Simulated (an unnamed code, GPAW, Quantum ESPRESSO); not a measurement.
## The valence band of ZnO as photoemission sees it

What would valence photoemission of ZnO look like, and what sets its shape?

What experiments report for this system:
- Band energy, valence band maximum binding energy from linear extrapolation of XPS edge: 3.2 eV (XPS valence band; commercial powder drop-cast on glass; linear extrapolation of XPS edge; depends on Fermi level position and C 1s charge calibration). “XPS valence band observable light-responsive system for photocatalytic acid Red114 dye decomposition using a ZnO–Cu2O heterojunction”, 2024, pmc:11108845.
- Band energy, near-band-edge free-exciton emission peak: 3.34 eV (photoluminescence, 325 nm excitation; undoped bulk ZnO reference; 300 K; room-temperature free-exciton emission peak, not the band gap; undoped reference sample, not shown to be a bulk crystal). “Structural and Optical Characteristics of Highly UV-Blue Luminescent ZnNiO Nanoparticles Prepared by Sol–Gel Method”, 2020, pmc:7079612.
- Band energy, Zn 3d peak, binding energy below the Fermi level (EF from Au foil, some ambiguity as sample is insulating): 11 eV (valence-band photoemission; sintered polycrystalline bulk, scraped in situ; similar spectrum for 10% Co doping; 300 K; Fermi-level reference ambiguous because sample is insulating; one value quoted jointly for ZnO and Zn0.9Co0.1O; semicore photoemission peak). “Electronic structures of Zn1-xCoxO using photoemission and x-ray absorption spectroscopy”, 2003, arxiv:cond-mat/0307524.

Main program and level: unnamed code, Quantum ESPRESSO 7.5 and GPAW 26.7.0; DFT, LDA, plane-wave PAW, default files, scalar-relativistic, in the first sound run; inputs show where later runs differ.

### 1. Starting point

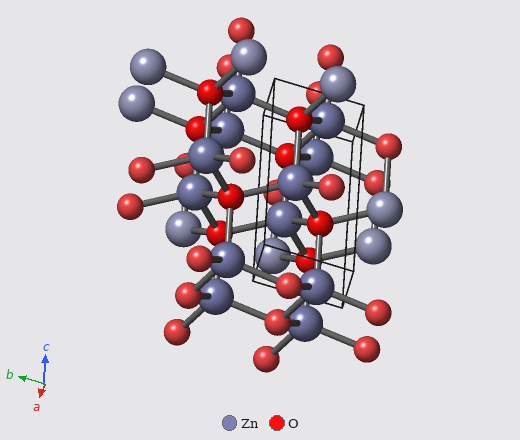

The starting structure, seen from a free direction (zinc blue, oxygen red). 2×2×1 cells are drawn. Some periodic images of atoms are drawn too.

### 2. Self-consistent run, DOS and bands

First the ground state, then the DOS by atom and shell, which the cross sections turn into spectra. The DOS is taken on a denser mesh than the density.

Input file input.yaml:

```yaml
crystal:
  lattice:
    - [3.249308, 0.0, 0.0]
    - [-1.624654, 2.8139832727, 0.0]
    - [0.0, 0.0, 5.205709]
  atoms:
    - { symbol: Zn, position: [0.6666666667, 0.3333333333, 0.0] }
    - { symbol: Zn, position: [0.3333333333, 0.6666666667, 0.5] }
    - { symbol: O, position: [0.3333333333, 0.6666666667, 0.87901] }
    - { symbol: O, position: [0.6666666667, 0.3333333333, 0.37901] }
kpoints:
  mp_grid: { grid: [12, 12, 6] }
  band_path:
    path:
      - [[0.0, 0.0, 0.0], [0.5, 0.0, 0.0], [0.333333, 0.333333, 0.0], [0.0, 0.0, 0.0], [0.0, 0.0, 0.5], [0.5, 0.0, 0.5], [0.333333, 0.333333, 0.5], [0.0, 0.0, 0.5]]
      - [[0.5, 0.0, 0.5], [0.5, 0.0, 0.0]]
      - [[0.333333, 0.333333, 0.5], [0.333333, 0.333333, 0.0]]
    npoints: 10
scf:
  occupations: { method: fermi_dirac, width: 0.02 }
  n_extra_bands: 12
hamiltonian:
  xc: lda
  pseudopotentials: { kind: paw }
output:
  forces: true
  stress: true
  dos:
    projected: true
    de: 0.05
    e_range: [-28, 12]
    nscf_kmesh: { grid: [18, 18, 10] }
  fatbands: true
  write_density: true
  write_potential: true
  elf: true
  volumetric_format: npy
```

The run is started by

```bash
$ dft run input.yaml --threads 4 --pin off --max-ram 8192MiB --backend cpu --events-out ev --progress --plain --runs-dir out
```

Numbers of over 12 decimals in the logs are rounded to 6 here.

The log of the run:

```text
scf.n_extra_bands = 12 over 18 filled bands (N_el = 36.0): the run solves 30 bands
Engine: dft, aarch64-unknown-linux-gnu
Pseudopotentials: kind: paw
Pseudopotential: Zn, paw, valence charge 12, recommended cutoff 420 eV (normal), Zn.paw
Pseudopotential: O, paw, valence charge 6, recommended cutoff 420 eV (normal), O.paw
Functional definition: SPW92
  exchange = slater_x
  correlation = pw_c
Crystal: 4 atoms, lattice volume = 47.598 Å³
Basis set: ecut = 420 eV, 941 PW (Γ)
Bands: 30, of which v1, the nominal top of the filled ones, is band 18 counted from 1 (17 counted from 0)
Symmetry: 12 space group operations
Space group: P63mc (ITA 186), of the structure as read, at distance tolerance 3.6e-5 Å
k-points: 76 of 864 (time reversal used)
Non-local potential: Zn, projectors of the file, l = 0: 2, l = 1: 2, l = 2: 3, l = 3: 1
Non-local potential: O, projectors of the file, l = 0: 2, l = 1: 2, l = 2: 1
PAW form: soft (Blöchl's): semilocal exchange-correlation on the pseudo side does not see the compensation charge
PAW frozen core: Zn, regenerated for the run's functional, and the local potential with it (the file was generated under x = pbe(κ = 0.804, μ = 0.219515), c = pbe(β = 0.066725))
PAW frozen core: O, regenerated for the run's functional, and the local potential with it (the file was generated under x = pbe(κ = 0.804, μ = 0.219515), c = pbe(β = 0.066725))
PAW one-centre angular grid: Zn, 590 points (default); XC on 64 Gauss nodes
PAW one-centre angular grid: O, 110 points (default); XC on 64 Gauss nodes
Initial density: superposition of atomic densities (neutral atoms: chi_scale 0, normalization atom), corrected by the library's trained network
Initial wavefunctions: pseudopotential atomic-orbital guess
Functional: x = slater, c = lda
SCF iter   1: F=—  HF=-7603.923566 eV  |F-HF|=—  |Δ(HF+E_count)|=         —  Δρ=1.87e-2  dr2=1.43e-1  ethr=1.77e-3  ⟨swp⟩=6.0  Hψ=10800  notcnv=0  defer=20
preconditioner: auto → Resta (q_TF=auto, 2.604 Å⁻¹)  ε∞=4.2  [insulator: Δε(μ)=0.553 eV  Ē_g=17.986 eV  σ=0.020 eV  W_gap=1.00  n_scr=22 (ndim 8)  ℏωp=32.3 eV  f_vac=0.035  D(μ)=0.00/eV (n_scr^D=0)  ε∞_Penn≈4.2]
SCF iter   2: F=—  HF=-7603.887167 eV  |F-HF|=—  |Δ(HF+E_count)|=   3.64e-2  Δρ=4.41e-3  dr2=2.89e-3  ethr=3.98e-4  ⟨swp⟩=2.9  Hψ=4784  notcnv=0  defer=328
SCF iter   3: F=—  HF=-7603.886260 eV  |F-HF|=—  |Δ(HF+E_count)|=   9.08e-4  Δρ=1.96e-3  dr2=9.92e-4  ethr=8.03e-6  ⟨swp⟩=2.1  Hψ=3835  notcnv=0  defer=328
SCF iter   4: F=—  HF=-7603.885935 eV  |F-HF|=—  |Δ(HF+E_count)|=   3.24e-4  Δρ=5.88e-4  dr2=8.77e-5  ethr=2.76e-6  ⟨swp⟩=1.0  Hψ=1952  notcnv=0  defer=328
SCF iter   5: F=—  HF=-7603.885905 eV  |F-HF|=—  |Δ(HF+E_count)|=   2.99e-5  Δρ=1.47e-4  dr2=7.60e-6  ethr=2.43e-7  ⟨swp⟩=2.1  Hψ=3059  notcnv=0  defer=328
SCF iter   6: F=—  HF=-7603.885905 eV  |F-HF|=—  |Δ(HF+E_count)|=   4.03e-7  Δρ=2.24e-5  dr2=2.59e-7  ethr=2.11e-8  ⟨swp⟩=2.3  Hψ=3130  notcnv=0  defer=328
SCF iter   7: F=-7603.885905 eV  HF=-7603.885905 eV  |F-HF|=1.27e-8  |Δ(HF+E_count)|=   4.19e-8  Δρ=5.88e-6  dr2=1.67e-8  ethr=2.78e-10  ⟨swp⟩=11.2  Hψ=14061  notcnv=0
SCF 1 converged in 7 iterations: F = -7603.885905 eV  dr2 = 1.67e-8
  greatest PAW one-centre occupation: 0.987 electrons in one spin orbital (limit 2), on the Zn atom at site 0 (counted from 0), in its partial waves of l = 2
NSCF: frozen V_eff on 93 k-points
NSCF: frozen V_eff on 222 k-points
SCF converged after 7 iterations
Free energy (F): -7603.885905 eV
Harris-Foulkes:  -7603.885905 eV  (|F-HF|=1.27e-8)
Internal energy: -7603.885905 eV  (E = F + TS)
E sigma→0 (E₀):  -7603.885905 eV
Fermi energy:    7.145283 eV
--- Per-component energies (eV) ---
  E_band       = 48.672338
  E_kinetic    = 609.295434
  E_local      = -4008.062132  (includes V_loc(G=0)·N_el)
  E_nonlocal   = 1343.909184
  E_hartree    = 1638.572336
  E_xc         = -413.441684
  E_vxc        = -290.332331  (∫ρ·V_xc dr)
  E_paw        = -3814.876773  (= ΣΔE_a)
  E_vpaw       = -883.292092  (= ΣTr[D̂ρ^β])
  E_aug_tail   = 0.004350  (compensation charges beyond the density's cutoff)
  E_ewald      = -2962.594745
  E_core_change = 3.308126  (= ΣΔE_core)
  E_smearing   = -0.000000  (= −TS)
  E_closure    = -0.000000  (closes the sum)
  Σ components = -7603.885905   (vs F -7603.885905, Δ=0.00e0)
--- Forces (eV/Å), atoms counted from 1 ---
  atom   1  Zn     0.00000000     0.00000000    -0.05145992
  atom   2  Zn     0.00000000    -0.00000000    -0.05145992
  atom   3  O     -0.00000000     0.00000000     0.05141840
  atom   4  O      0.00000000    -0.00000000     0.05141840
  max |Σ_I F_I| component: 8.30e-5 eV/Å
--- Stress (GPa, compression-positive) ---
       -7.650662      -0.000000      -0.000000
        0.000000      -7.650662      -0.000000
       -0.000000      -0.000000      -5.914020
  P = ⅓ Tr σ = -7.0718 GPa (-70.718 kbar)
--- Band table (eV; the first three rows and the last of 76) ---
  k-point 0: bands = [... 14 lower, 5.9481, 6.6944, 6.7671, 6.7671, 7.5026, 11.8506, 14.8873, 19.4318, ... 8 higher]
  k-point 1: bands = [... 14 lower, 6.0039, 6.1226, 6.7126, 6.7126, 8.1593, 11.6291, 15.0853, 19.4360, ... 8 higher]
  k-point 2: bands = [... 14 lower, 6.1562, 6.1562, 6.5659, 6.5659, 9.1547, 11.0227, 15.6834, 18.1185, ... 8 higher]
  k-point 75: bands = [... 14 lower, 4.0438, 4.0438, 5.5314, 5.5314, 14.6229, 14.6229, 14.6576, 14.6576, ... 8 higher]
```

It took 11 s on 4 threads of Arm Neoverse V2, shared host; peak memory 0.44 GiB; 41 s of CPU time.

In the SCF lines HF is the Harris–Foulkes energy and dr2 the Hartree energy of the density residual, in eV; the loop may stop once dr2 is under the threshold and the program's other checks hold. Hψ counts applications of the Hamiltonian.

Numbers from this step:

* free energy: -7603.8859 eV
* Fermi energy: 7.145 eV
* symmetry operations: 12
* pressure: -7.072 GPa
* gap on the k-mesh: 0.7355 eV
* zero of energy: valence-band maximum
* share of occupied states in no projected shell: 0.0097 of the occupied states in the window
* gap on the path: 0.7355 eV
* least direct gap on the path: 0.7355 eV
* valence top on path: 0 eV

Electronic bands along the path, in eV, zero at the valence-band maximum; v1 is the highest filled band, c1 the lowest empty one:

| point | v4 | v3 | v2 | v1 | c1 | c2 |
| --- | --- | --- | --- | --- | --- | --- |
| Γ | -0.82 | -0.07 | 0.00 | 0.00 | 0.74 | 5.08 |
| M | -2.87 | -2.30 | -1.30 | -0.83 | 5.67 | 6.72 |
| K | -3.56 | -1.94 | -1.94 | -1.73 | 7.53 | 7.56 |
| Γ | -0.82 | -0.07 | 0.00 | 0.00 | 0.74 | 5.08 |
| A | -0.41 | -0.41 | -0.41 | -0.41 | 3.39 | 3.39 |
| L | -1.52 | -1.52 | -1.37 | -1.37 | 5.59 | 5.59 |
| H | -2.72 | -2.72 | -1.24 | -1.24 | 7.86 | 7.86 |
| A | -0.41 | -0.41 | -0.41 | -0.41 | 3.39 | 3.39 |
| jump to L | -1.52 | -1.52 | -1.37 | -1.37 | 5.59 | 5.59 |
| M | -2.87 | -2.30 | -1.30 | -0.83 | 5.67 | 6.72 |
| jump to H | -2.72 | -2.72 | -1.24 | -1.24 | 7.86 | 7.86 |
| K | -3.56 | -1.94 | -1.94 | -1.73 | 7.53 | 7.56 |

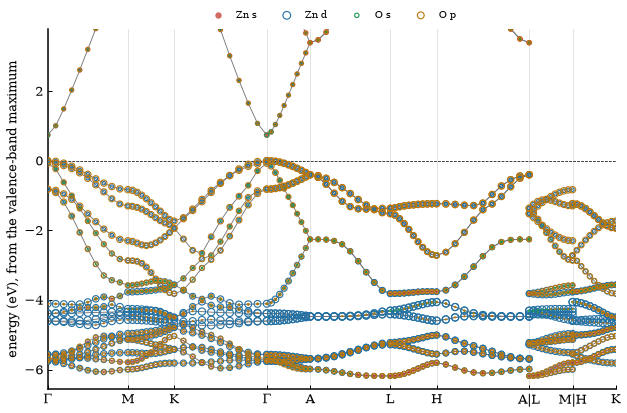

Electronic bands along the path; dots are coloured as in the legend, and their area grows with the weight.

The DOS has structure finer than the step of the table below, so its rows give means over 2.5 eV, whole bins alone (the curve runs from -19.3 to 12.3 eV). Peaks (eV: height): total -16.89: 12.0, -5.99: 10.5, -5.49: 17.4, -4.49: 21.6; Zn 3d -5.49: 12.4, -4.49: 21.4; O 2p -5.99: 3.95, -5.49: 4.73, -1.19: 4.14, 8.41: 0.965; Zn 4s -17.09: 0.603, -6.09: 1.04, 5.41: 0.629, 8.41: 2.52; Zn 4p* 7.51: 1.24, 8.41: 2.51, 10.51: 2.04, 12.21: 2.02.

* holds the states left over by the projection beside any projected weight of its own. Table of DOS by E, zero at the valence-band maximum; means over each step; values in states/eV/cell:

| E (eV) | total | Zn 3d | O 2p | Zn 4s | Zn 4p* | O 2s |
| --- | --- | --- | --- | --- | --- | --- |
| -17.5 | 1.60 | 0.0456 | 0.00146 | 0.142 | 0 | 1.41 |
| -15.0 | 0 | 0 | 0 | 0 | 0 | 0 |
| -12.5 | 0 | 0 | 0 | 0 | 0 | 0 |
| -10.0 | 0 | 0 | 0 | 0 | 0 | 0 |
| -7.5 | 0.0154 | 0.00716 | 0.00638 | 0.00173 | 6.8e-5 | 6.3e-5 |
| -5.0 | 8.36 | 6.47 | 1.61 | 0.227 | 0.0285 | 0.0265 |
| -2.5 | 2.97 | 1.11 | 1.62 | 0.114 | 0.0814 | 0.0555 |
| 0.0 | 1.45 | 0.348 | 1.06 | 0.00880 | 0.0297 | 0.00494 |
| 2.5 | 0.176 | 0.00159 | 0.0441 | 0.0964 | 0.00575 | 0.0280 |
| 5.0 | 0.835 | 0.00276 | 0.137 | 0.428 | 0.211 | 0.0556 |
| 7.5 | 1.72 | 0.00603 | 0.200 | 0.489 | 1.01 | 0.0143 |
| 10.0 | 1.28 | 0.00325 | 0.0530 | 0.0635 | 1.16 | 0.00274 |

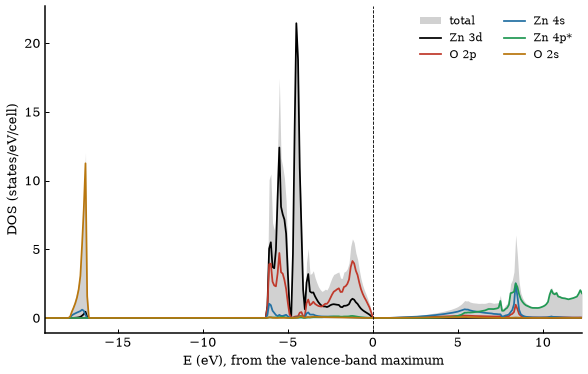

DOS, plotted against E.

Simulated valence spectra by photon energy, shown to 13 eV, since a deeper line would dwarf them at some energies; the 100 % can be that line's tail at the edge; this run's widths, added to any smearing of the DOS itself: Gaussian 0.15 eV, Lorentzian 0.2 eV. Intensity against binding energy, zero at the valence-band maximum; values in % of the maximum within 13 eV:

```
binding energy (eV)  21.2 eV  100 eV  1486.7 eV  5414.7 eV
                  0     10.1    2.74       1.27       1.44
                  2     54.2    16.1       8.82       13.6
                  4     22.3    28.2       26.9       34.2
                  6     77.9    42.1       33.9       58.3
                  8    0.886   0.641      0.555      0.765
                 10    0.305   0.230      0.210      0.342
                 12        -   0.135      0.141      0.329
```

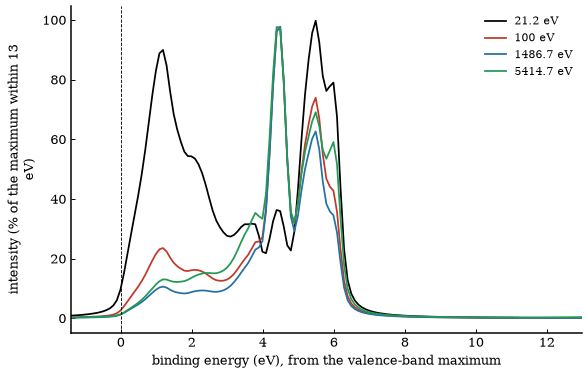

Intensity against binding energy.

Maxima picked by a test of local sharpness, so broad peaks and shoulders can be missing; peaks within 0.45 eV of a curve's cut are left out. Valence peaks, by row:

| photon energy (eV) | binding energy (eV) | height (% of the maximum within 13 eV) | main shell | its share (%) |
| --- | --- | --- | --- | --- |
| 21.2 | 5.965 | 79.75 | O 2p | 88.46 |
| 21.2 | 5.465 | 100 | O 2p | 82.59 |
| 21.2 | 4.415 | 36.82 | Zn 3d | 75.6 |
| 21.2 | 3.765 | 31.91 | O 2p | 81.29 |
| 21.2 | 3.515 | 31.62 | O 2p | 85.79 |
| 21.2 | 1.165 | 90.47 | O 2p | 96.92 |
| 100 | 16.96 | 27.47 | O 2s | 93.87 |
| 100 | 5.465 | 74.24 | Zn 3d | 81.37 |
| 100 | 4.465 | 100 | Zn 3d | 98.4 |
| 100 | 2.065 | 16.25 | O 2p | 52.6 |
| 100 | 1.165 | 23.65 | O 2p | 61.48 |
| 1487 | 16.96 | 55.05 | O 2s | 94.84 |
| 1487 | 5.465 | 62.9 | Zn 3d | 96.89 |
| 1487 | 4.465 | 100 | Zn 3d | 99.25 |
| 1487 | 2.315 | 9.35 | Zn 3d | 83.41 |
| 1487 | 1.165 | 10.64 | Zn 3d | 85.09 |
| 5415 | 16.96 | 247.7 | O 2s | 93.16 |
| 5415 | 5.965 | 59.2 | Zn 3d | 51.29 |
| 5415 | 5.465 | 69.14 | Zn 3d | 84.33 |
| 5415 | 4.465 | 100 | Zn 3d | 94.97 |
| 5415 | 3.815 | 35.6 | Zn 3d | 57.77 |
| 5415 | 1.215 | 13.12 | Zn 3d | 65.85 |

The intensity has structure finer than the step of the table below, so its rows give means over 2 eV, whole bins alone (the curve runs from -19.3 to 1.41 eV). Peaks (eV: height): Zn L-alpha -4.5: 99.6; O K -5.5: 93.1, -1.2: 99.4; O K, E along x -5.5: 95.0, -1.1: 88.2; O K, E along y -5.5: 95.0, -1.1: 88.2; O K, E along z -5.4: 90.2, -1.2: 123.

Shapes are the site's partial DOS without matrix elements, which overweights lines from ligand s bands. Table of intensity by emission energy less the core level's binding energy, zero at the valence-band maximum; means over each step; values in % of the unpolarised maximum:

```
emission energy less the core level's binding energy (eV)  Zn L-alpha     O K  O K, E along x  O K, E along y  O K, E along z
                                                      -18       0.499  0.0718          0.0697          0.0697          0.0761
                                                      -16       0.573  0.0729          0.0726          0.0726          0.0735
                                                      -14       0.344  0.0767          0.0767          0.0767          0.0767
                                                      -12       0.542   0.123           0.123           0.123           0.123
                                                      -10        1.07   0.238           0.238           0.238           0.238
                                                       -8        3.45   0.809           0.805           0.805           0.817
                                                       -6        45.3    49.6            49.5            49.5            49.8
                                                       -4        60.1    21.6            21.9            21.9            21.0
                                                       -2        15.2    61.5            61.3            61.3            61.8
                                                        0        5.27    26.3            26.2            26.2            26.4
```

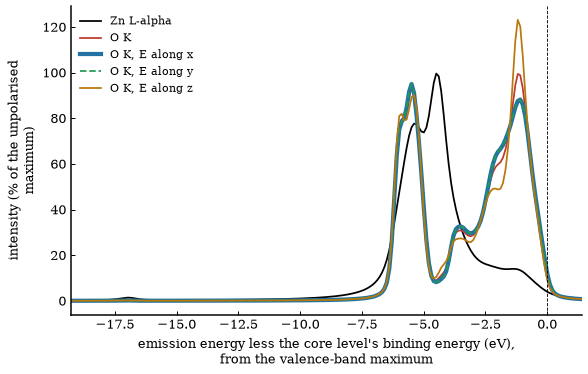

Intensity, plotted against emission energy less the core level's binding energy.

Window up to 12.3 eV. Shell moments, by row:

| element | shell | occupied states an atom | centre of occupied part (eV) | rms width of occupied part (eV) | centre up to the window's top (eV) | rms width up to the window's top (eV) |
| --- | --- | --- | --- | --- | --- | --- |
| Zn | 4s | 0.6147 | -8.169 | 5.916 | 1.919 | 7.725 |
| Zn | 3d | 9.975 | -4.506 | 1.58 | -4.484 | 1.665 |
| O | 2s | 1.865 | -16.25 | 3.258 | -14.9 | 6.063 |
| O | 2p | 5.364 | -3.1 | 2.014 | -2.152 | 3.574 |
| Zn | 4p* | 0.1746 | -2.566 | 1.55 | 8.96 | 3.134 |

Shapes are the site's partial DOS without matrix elements, which overweights lines from ligand s bands. Emission peaks, by row:

```
          line  energy (eV)  height (%)
    Zn L-alpha       -5.365       77.78
    Zn L-alpha       -4.465         100
           O K       -5.465       93.35
           O K       -3.515       30.91
           O K       -1.165         100
O K, E along x       -5.515       95.03
O K, E along x       -3.515       32.68
O K, E along x       -1.115       88.35
O K, E along y       -5.515       95.03
O K, E along y       -3.515       32.68
O K, E along y       -1.115       88.35
O K, E along z       -5.915       82.62
O K, E along z       -5.415       90.69
O K, E along z       -3.515       27.36
O K, E along z       -2.115       49.25
O K, E along z       -1.165       123.9
```

The broadened DOS, unweighted empty DOS has structure finer than the step of the table below, so its rows give means over 1 eV, whole bins alone (the curve runs from -0.940 to 11.7 eV). Peaks (eV: height): 8.5: 3.50, 10.7: 1.86.

Broadened DOS, unweighted empty DOS against E, zero at the valence-band maximum; means over each step:

| E (eV) | broadened DOS, unweighted empty DOS (states/eV/cell) |
| --- | --- |
| 0 | 4.2e-5 |
| 1 | 0.0179 |
| 2 | 0.102 |
| 3 | 0.241 |
| 4 | 0.451 |
| 5 | 0.872 |
| 6 | 1.12 |
| 7 | 1.10 |
| 8 | 2.09 |
| 9 | 1.63 |
| 10 | 1.11 |
| 11 | 1.67 |

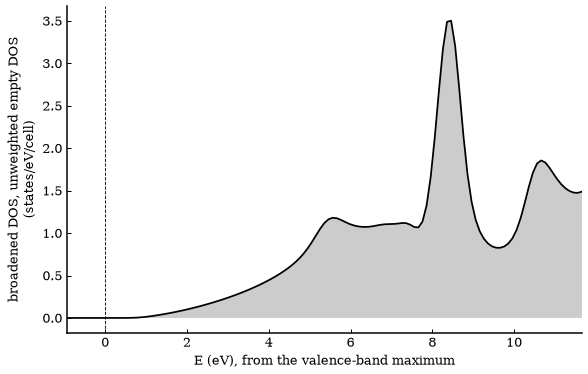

Broadened DOS, unweighted empty DOS against E.

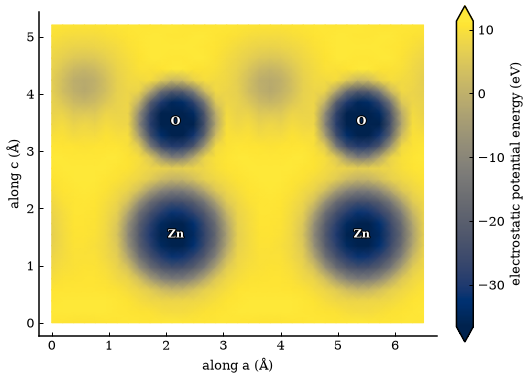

Electrostatic potential energy in the ac plane at fractional y = 0.333, with atoms of Zn and O within 0.2 Å of it. With pseudopotentials it is smooth inside the atoms' cores, unlike the true potential. The map starts off the cell's origin, so that atoms lie inside it.

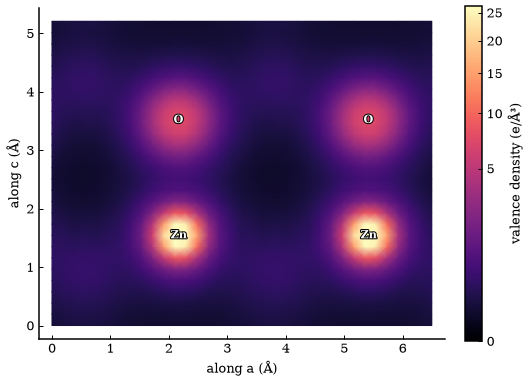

Valence density in the ac plane at fractional y = 0.333, with atoms of Zn and O within 0.2 Å of it. It is the smooth field of the valence electrons, not physical close to the nuclei. The map starts off the cell's origin, so that atoms lie inside it. The colour scale is stretched toward low values.

(Part 1 of 8 ends here.)

[Logs are printed without paths, hosts, clocks, repeated set-up lines and the standing remarks that a program may print on its own settings, such as how far it seeks lower states.]

[Hosts, paths, dates, database ids (printed as entryN), source tags and the programs' standing remarks are cut or masked in the printed files.]

[Maps of the electrostatic potential energy from the unnamed code leave out the sawtooth potential of an applied field or a dipole correction, so their vacuum need not be flat; work functions include it.]

[Peak lists hold at most the 14 tallest peaks of each spectrum; further lines can be left out.]
